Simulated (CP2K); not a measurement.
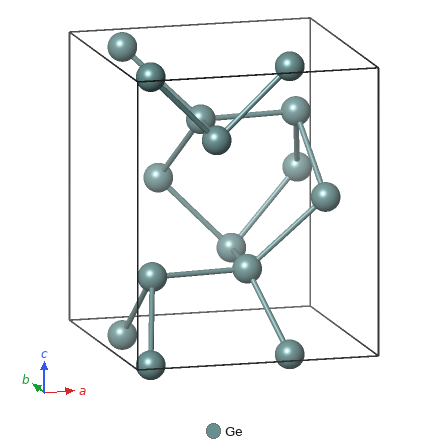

System: Ge, space group P4_32_12 (No. 96). The picture shows the conventional cell.

The given structure:
```cif
data_structure
_symmetry_space_group_name_H-M 'P 1'
_symmetry_Int_Tables_number 1
_cell_length_a 5.9300
_cell_length_b 5.9300
_cell_length_c 6.9800
_cell_angle_alpha 90.000
_cell_angle_beta 90.000
_cell_angle_gamma 90.000
_cell_volume 245.45
loop_
_atom_site_label
_atom_site_type_symbol
_atom_site_fract_x
_atom_site_fract_y
_atom_site_fract_z
_atom_site_occupancy
Ge1 Ge 0.37500 0.16670 0.75000 1
Ge2 Ge 0.33330 0.87500 0.50000 1
Ge3 Ge 0.62500 0.83330 0.25000 1
Ge4 Ge 0.66670 0.12500 0.00000 1
Ge5 Ge 0.87500 0.33330 0.50000 1
Ge6 Ge 0.83330 0.62500 0.75000 1
Ge7 Ge 0.12500 0.66670 0.00000 1
Ge8 Ge 0.16670 0.37500 0.25000 1
Ge9 Ge 0.57500 0.42500 0.25000 1
Ge10 Ge 0.92500 0.92500 0.50000 1
Ge11 Ge 0.42500 0.57500 0.75000 1
Ge12 Ge 0.07500 0.07500 0.00000 1
```

Calculation (CP2K 2026.2): DFT in Gaussian orbitals with a plane-wave density, no spin polarisation; energies at scaled volumes of the given cell, shape and fractions fixed, counted from the fit's minimum, third-order Birch-Murnaghan fit. Level: PBEsol.

| setting | value |
| --- | --- |
| k mesh | 5×5×4 |
| occupations | Fermi–Dirac |
| smearing width | 0.05 eV |
| potentials | GTH PBE with UZH TZVP basis |
| density cutoff | 6123 eV |
| program settings | ngrids 4, basis sets Ge TZVP-MOLOPT-PBE-GTH-q4, cutoff ry 450 Ry, rel cutoff ry 60 Ry |

What does the calculation give for the energy against volume? The volume takes the values 19.23, 19.64, 20.05, 20.45, 20.86, 21.27, 21.68 Å³/atom.

A third-order Birch–Murnaghan fit gives V0 = 21.55 Å³/atom, B0 = 67.2 GPa and B′ = 4.6. The energy falls from 65.28 meV/atom at volume 19.23 Å³/atom to 0.15 meV/atom at 21.68 Å³/atom.

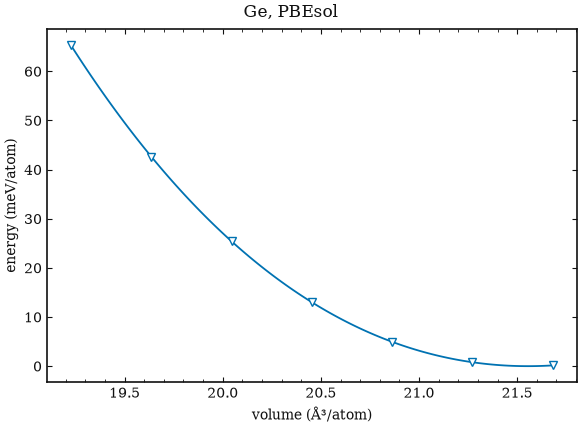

Caveats: shape and atomic fractions are frozen while scaling, which makes layered, chain and framework solids too stiff.

Time and hardware: the PBEsol equation of state behind this (12 atoms in its input) took 2.1 min (wall time) on 3 threads of Arm Neoverse V1. The host was shared, so the time is rough.
